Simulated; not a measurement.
## Molecular dynamics of C5H6F2 (part 1 of 2)

- system: C5H6F2, SMILES FC1C=CCC1F
- method: RKS revPBE/6-31G*

The geometry comes from this level: PBE0-D4/def2-TZVP. Figures and captions count atoms from 1; the log counts them from 0 in places.

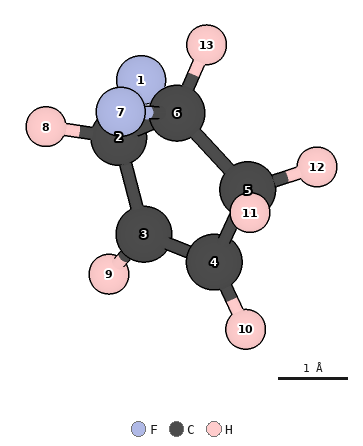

The structure as given in the input (ball-and-stick view, seen at a tilt; atoms are numbered from 1 in the order of the input). Bond lengths as drawn: C–C 1.33 to 1.53 Å, C–F 1.39 Å and C–H 1.08 to 1.09 Å.

### Results in brief

```json
{"quantity": "outcome", "value": "finished"}
{"quantity": "mean temperature over the second half", "value": "866 K"}
{"quantity": "trajectory", "value": "20 steps, 20 fs"}
{"quantity": "ensemble", "value": "nvt_nose_hoover"}
{"quantity": "temperature in the input", "value": "1500 K"}
{"quantity": "time step", "value": "1 fs"}
{"quantity": "potential energy (last step)", "value": "−10711.1042 eV"}
{"quantity": "SCF solution under orbital rotations (last step)", "value": "stable"}
{"quantity": "largest force (length of the vector) (last step)", "value": "4.700 eV/Å"}
{"quantity": "dipole moment (last step)", "value": "1.26 D"}
{"quantity": "hardware", "value": "4 threads of Arm Neoverse V2, 23 GiB of memory available, shared host"}
{"quantity": "wall time", "value": "26 s (CPU time 98 s)"}
{"quantity": "peak memory", "value": "0.52 GiB"}
```

So short a trajectory is not equilibrated. The temperature stays far from the 1500 K of the thermostat over the second half: the run isn't equilibrated.

### Input
```yaml
crystal:
  periodic: [false, false, false]
  atoms:
    - {symbol: F, position_ang: [-0.302414, 1.333641, 1.801954]}
    - {symbol: C, position_ang: [0.416264, 0.926697, 0.679974]}
    - {symbol: C, position_ang: [0.958077, -0.448566, 0.877611]}
    - {symbol: C, position_ang: [0.343102, -1.328269, 0.095466]}
    - {symbol: C, position_ang: [-0.704154, -0.698580, -0.769924]}
    - {symbol: C, position_ang: [-0.519724, 0.797701, -0.526915]}
    - {symbol: F, position_ang: [0.094136, 1.373110, -1.628906]}
    - {symbol: H, position_ang: [1.174275, 1.692661, 0.493054]}
    - {symbol: H, position_ang: [1.738405, -0.670543, 1.594000]}
    - {symbol: H, position_ang: [0.550771, -2.392087, 0.078741]}
    - {symbol: H, position_ang: [-0.569716, -0.915468, -1.832954]}
    - {symbol: H, position_ang: [-1.707157, -1.043746, -0.498589]}
    - {symbol: H, position_ang: [-1.451263, 1.338749, -0.348912]}
basis:
  gaussian: {orbitals: "6-31G*"}
hamiltonian: {xc: {name: revPBE}}
md: {timestep: 1 fs, n_steps: 20, ensemble: nvt_nose_hoover, temperature: 1500, initial_velocities: maxwell_boltzmann, seed: 191}
```

Launch command:
```bash
dft run in.yaml --threads 4 --pin off --events-out ev --progress --plain --max-ram 11315MiB
```

### Output
```
Functional definition: revPBE
  name "revPBE"
  cite "Zhang & Yang, Phys. Rev. Lett. 80, 890 (1998) doi:10.1103/PhysRevLett.80.890"
  cite "Perdew, Burke & Ernzerhof, Phys. Rev. Lett. 77, 3865 (1996) doi:10.1103/PhysRevLett.77.3865"
  parameter kappa = 1.245
  parameter beta = 0.06672455060314922
  exchange = pbe_x(kappa = kappa, mu = beta*pi^2/3)
  correlation = pbe_c(beta = beta)
1339 factors; their error is unknown
mean field evaluation 1: about -10705.4839 eV, gradient 5.3e1 eV
mean field evaluation 2: about -10700.7510 eV, gradient 6.8e1 eV
mean field evaluation 4: about -10712.1073 eV, gradient 4.9e0 eV
mean field evaluation 8: about -10712.0235 eV, gradient 5.3e-1 eV
mean field evaluation 16: about -10712.0241 eV, gradient 2.7e-5 eV
mean field -10712.02409755 eV, -393.6596247143 hartree, gradient 2.7e-5 eV, S^2 0.000000; 0 other end points of the search recorded, 0 dependent functions left out
the calculation of the forces begins
reference -10712.02412292 eV, -393.6596256467 hartree; 27, 27 occupied and 90, 90 virtual orbitals, 1339 factors
md step     0: t =     0.00 fs  T =  1500.0 K  F+E_penalty+E_count = -10712.02409755 eV  E_kin = 2.132790 eV  conserved = -10709.89130757 eV  (28 SCF iters)
these checks for a lower state are left out or cut short: starts, cluster_reference, orbital_swaps, neighbouring_geometries, increment
1339 factors; their error is unknown
mean field -10711.76307913 eV, -393.6500324642 hartree, gradient 8.6e-6 eV, S^2 0.000000; 0 other end points of the search recorded, 0 dependent functions left out
[... from here on the field's lines of each further geometry are left out, up to the last ...]
md step     1: t =     1.00 fs  T =  1329.8 K  F+E_penalty+E_count = -10711.76307913 eV  E_kin = 1.890833 eV  conserved = -10709.87225164 eV  (32 SCF iters)
md step     2: t =     2.00 fs  T =  1076.6 K  F+E_penalty+E_count = -10711.37404897 eV  E_kin = 1.530804 eV  conserved = -10709.84329495 eV  (32 SCF iters)
md step     3: t =     3.00 fs  T =   980.6 K  F+E_penalty+E_count = -10711.25025474 eV  E_kin = 1.394287 eV  conserved = -10709.85613468 eV  (32 SCF iters)
md step     4: t =     4.00 fs  T =   960.5 K  F+E_penalty+E_count = -10711.23943887 eV  E_kin = 1.365673 eV  conserved = -10709.87413796 eV  (32 SCF iters)
md step     5: t =     5.00 fs  T =   848.0 K  F+E_penalty+E_count = -10711.07265283 eV  E_kin = 1.205776 eV  conserved = -10709.86753305 eV  (32 SCF iters)
md step     6: t =     6.00 fs  T =   670.5 K  F+E_penalty+E_count = -10710.80808253 eV  E_kin = 0.953355 eV  conserved = -10709.85571508 eV  (32 SCF iters)
md step     7: t =     7.00 fs  T =   539.4 K  F+E_penalty+E_count = -10710.61581605 eV  E_kin = 0.766902 eV  conserved = -10709.85026115 eV  (32 SCF iters)
md step     8: t =     8.00 fs  T =   526.1 K  F+E_penalty+E_count = -10710.59431795 eV  E_kin = 0.748066 eV  conserved = -10709.84801340 eV  (33 SCF iters)
md step     9: t =     9.00 fs  T =   654.4 K  F+E_penalty+E_count = -10710.78095353 eV  E_kin = 0.930498 eV  conserved = -10709.85278525 eV  (33 SCF iters)
md step    10: t =    10.00 fs  T =   856.0 K  F+E_penalty+E_count = -10711.08655713 eV  E_kin = 1.217168 eV  conserved = -10709.87256860 eV  (33 SCF iters)
md step    11: t =    11.00 fs  T =   951.1 K  F+E_penalty+E_count = -10711.23126836 eV  E_kin = 1.352292 eV  conserved = -10709.88328118 eV  (33 SCF iters)
md step    12: t =    12.00 fs  T =   864.6 K  F+E_penalty+E_count = -10711.08635060 eV  E_kin = 1.229344 eV  conserved = -10709.86254033 eV  (33 SCF iters)
md step    13: t =    13.00 fs  T =   783.0 K  F+E_penalty+E_count = -10710.95029318 eV  E_kin = 1.113277 eV  conserved = -10709.84376521 eV  (32 SCF iters)
md step    14: t =    14.00 fs  T =   857.3 K  F+E_penalty+E_count = -10711.07236863 eV  E_kin = 1.218980 eV  conserved = -10709.86146006 eV  (33 SCF iters)
md step    15: t =    15.00 fs  T =   954.7 K  F+E_penalty+E_count = -10711.22222776 eV  E_kin = 1.357410 eV  conserved = -10709.87446234 eV  (32 SCF iters)
md step    16: t =    16.00 fs  T =   938.9 K  F+E_penalty+E_count = -10711.19058300 eV  E_kin = 1.335016 eV  conserved = -10709.86695632 eV  (32 SCF iters)
md step    17: t =    17.00 fs  T =   852.4 K  F+E_penalty+E_count = -10711.05643610 eV  E_kin = 1.211979 eV  conserved = -10709.85759531 eV  (54 SCF iters)
md step    18: t =    18.00 fs  T =   786.7 K  F+E_penalty+E_count = -10710.95802177 eV  E_kin = 1.118534 eV  conserved = -10709.85432941 eV  (32 SCF iters)
md step    19: t =    19.00 fs  T =   792.2 K  F+E_penalty+E_count = -10710.96204951 eV  E_kin = 1.126339 eV  conserved = -10709.85230246 eV  (32 SCF iters)
the calculation of the forces begins
reference -10711.10420639 eV, -393.6258193378 hartree; 27, 27 occupied and 90, 90 virtual orbitals, 1339 factors
1339 factors; their error is unknown
mean field evaluation 192: about -10711.1042 eV, gradient 2.3e-5 eV
mean field -10711.10418070 eV, -393.6258183934 hartree, gradient 2.3e-5 eV, S^2 0.000000; 1 other end points of the search recorded, 0 dependent functions left out
the calculation of the forces begins
reference -10711.10420639 eV, -393.6258193378 hartree; 27, 27 occupied and 90, 90 virtual orbitals, 1339 factors
md step    20: t =    20.00 fs  T =   891.3 K  F+E_penalty+E_count = -10711.10418070 eV  E_kin = 1.267320 eV  conserved = -10709.85543498 eV  (54 SCF iters)
```

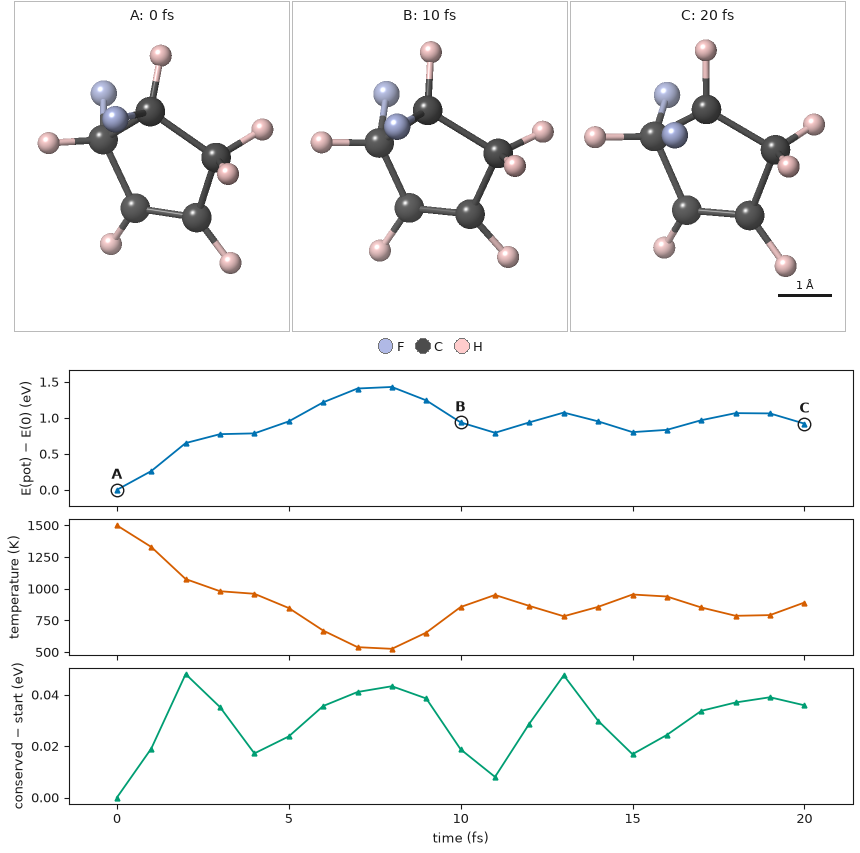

Frames of the molecular dynamics (ball-and-stick, seen at a tilt) above the curves, on which the letters mark them. The trajectory kept here has 21 frames over 20 fs. The temperature starts at 1500 K, ranges from 526 to 1500 K and averages 866 K over the second half. The potential energy ends 0.920 eV above its first value. The conserved quantity stays within 0.048 eV. After an unweighted best fit of the last frame on the first, the root-mean-square displacement is 0.18 Å, and F7 has moved furthest (0.34 Å).

```
Total energy: -10711.10420639 eV, -393.6258193378 hartree
Atom 0 at    -0.369210     1.195021     1.880143 Å, force     0.017871     0.791925     0.399038 eV/Å
Atom 1 at     0.418489     1.053184     0.726492 Å, force     0.840576    -1.220140    -0.447365 eV/Å
Atom 2 at     1.057256    -0.373389     0.826845 Å, force    -0.105321     0.983919     0.149845 eV/Å
Atom 3 at     0.367406    -1.219573     0.049536 Å, force    -0.262667    -2.742225    -1.190853 eV/Å
Atom 4 at    -0.870091    -0.624889    -0.729588 Å, force     4.612012     0.853479     0.297380 eV/Å
Atom 5 at    -0.584895     0.842883    -0.447103 Å, force     1.144882     2.369105    -3.252218 eV/Å
Atom 6 at     0.226095     1.200856    -1.748260 Å, force    -1.004091    -0.059970     2.114560 eV/Å
Atom 7 at     1.182239     1.931655     0.570370 Å, force    -1.452199    -1.240977     0.348501 eV/Å
Atom 8 at     1.853414    -0.648195     1.554437 Å, force    -0.287984     0.282123    -0.606822 eV/Å
Atom 9 at     0.639346    -2.353255    -0.135382 Å, force    -0.508793     2.012052     0.637551 eV/Å
Atom 10 at    -0.761752    -0.842202    -1.807934 Å, force    -0.535035     0.107261     0.205290 eV/Å
Atom 11 at    -1.731634    -0.941802    -0.284794 Å, force    -2.968338    -1.303318     1.114125 eV/Å
Atom 12 at    -1.418545     1.608019    -0.469244 Å, force     0.509086    -0.833234     0.230967 eV/Å
Dipole moment:    -0.074439    -0.235809     0.085820 e Å
```

### Trajectory as extended XYZ (Å, eV, eV/Å), 16 of the 21 frames kept, from step=0 to step=20
```
13
Properties=species:S:1:pos:R:3:forces:R:3 step=0 time_fs=0.0 energy=-10712.02410 temperature=1500.0
F    -0.3024    1.3336    1.8020   -0.4540   0.2620   0.7836
C     0.4163    0.9267    0.6800    0.2442   0.1217  -0.0031
C     0.9581   -0.4486    0.8776    0.5361   0.3522   0.4827
C     0.3431   -1.3283    0.0955   -0.2218  -0.7157  -0.3626
C    -0.7042   -0.6986   -0.7699   -0.1719  -0.2200  -0.1198
C    -0.5197    0.7977   -0.5269   -0.2379   0.1168   0.0096
F     0.0941    1.3731   -1.6289    0.3988   0.3690  -0.7445
H     1.1743    1.6927    0.4931    0.3171   0.2833  -0.1295
H     1.7384   -0.6705    1.5940    0.2985  -0.0785   0.2886
H     0.5508   -2.3921    0.0787    0.0574  -0.4251  -0.0179
H    -0.5697   -0.9155   -1.8330    0.0109  -0.0799  -0.3949
H    -1.7072   -1.0437   -0.4986   -0.3861  -0.1642   0.0825
H    -1.4513    1.3387   -0.3489   -0.3912   0.1783   0.1253
13
Properties=species:S:1:pos:R:3:forces:R:3 step=1 time_fs=1.0 energy=-10711.76308 temperature=1329.8
F    -0.3074    1.3259    1.8079   -0.2831   0.1784   0.4777
C     0.4302    0.9210    0.6750   -1.3488  -0.3965   0.4096
C     0.9612   -0.4396    0.8892   -0.3908   0.2649  -0.8598
C     0.3465   -1.3120    0.0880   -0.6176   1.4319  -0.0964
C    -0.7104   -0.6955   -0.7739   -1.4060  -0.4635   0.4686
C    -0.5174    0.8099   -0.5420    0.2557  -1.0979   1.0040
F     0.0944    1.3569   -1.6217    0.8062   0.8687  -1.6092
H     1.1420    1.6749    0.5035    1.4486   1.3930  -0.3581
H     1.7544   -0.6506    1.5467    1.1135  -0.3684   1.1256
H     0.5261   -2.3237    0.1035    0.5208  -2.7978  -0.0926
H    -0.6176   -0.9123   -1.8341    0.2262  -0.1510  -0.6231
H    -1.7556   -1.0791   -0.5046    0.9025   0.4141  -0.0621
H    -1.4207    1.3365   -0.3395   -1.2273   0.7242   0.2157
13
Properties=species:S:1:pos:R:3:forces:R:3 step=3 time_fs=3.0 energy=-10711.25026 temperature=980.6
F    -0.3178    1.3106    1.8203    0.0347   0.0355  -0.0680
C     0.4539    0.9086    0.6661   -2.6244   0.4777   0.7873
C     0.9661   -0.4213    0.9097   -0.3403  -0.3693  -1.7080
C     0.3516   -1.2750    0.0730   -0.6532   1.3423   0.2343
C    -0.7269   -0.6906   -0.7804   -2.3615  -0.6460   0.4938
C    -0.5120    0.8309   -0.5690   -0.3973  -2.5396   3.2531
F     0.0963    1.3262   -1.6103    1.7191   1.8692  -3.4717
H     1.1254    1.6862    0.5129    1.8400   1.7610  -0.3707
H     1.8217   -0.6228    1.4878    1.0165  -0.4500   1.1890
H     0.4939   -2.2809    0.1506    0.6103  -3.3253  -0.1390
H    -0.7053   -0.9105   -1.8540    0.5416  -0.1236  -0.3090
H    -1.8193   -1.1342   -0.5185    1.9871   1.0392  -0.0120
H    -1.3989    1.3556   -0.3140   -1.3726   0.9288   0.1209
```
